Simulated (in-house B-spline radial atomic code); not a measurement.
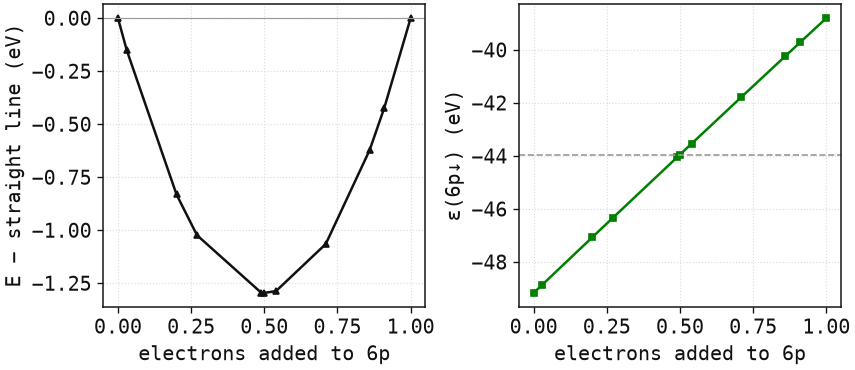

Computed with an in-house B-spline radial code: scalar-relativistic (spin-free one-electron X2C) PW91, spin-polarised, spherical fractional occupations, Fermi nucleus, basis-set limit. The occupation of the 6p shell is varied from Ra⁴⁺ ([Xe] 4f14 5d10 6s2 6p4 (high spin)) to Ra³⁺ ([Xe] 4f14 5d10 6s2 6p5 (high spin)), with spherical fractional occupations. The plot shows the total energy less the straight line between the end points, and the eigenvalue of 6p↓ (the dashed line is minus the energy to take the whole electron out).

What does the shape say about the method?

Answer. The curve is convex (below the straight line), with the largest deviation among the points computed, −1.30 eV, at 0.5. The end points differ by 44.0 eV, the energy to take the electron out. The eigenvalue, which is the slope of the energy (Janak's theorem), moves from −49.2 eV at 0 to −38.8 eV at 1; for a straight line it would stay constant, and a parabola would sag by an eighth of this change, scaled to a whole electron, 1.30 eV. Convexity is the mark of the delocalisation error, which puts fractional charges too low; for p, d and f shells the spherical spreading of the fraction adds to it.

Time and hardware: 11 timed runs behind this took 0.19 to 0.3 s of wall time each (median 0.2 s), on one thread (processor not recorded).
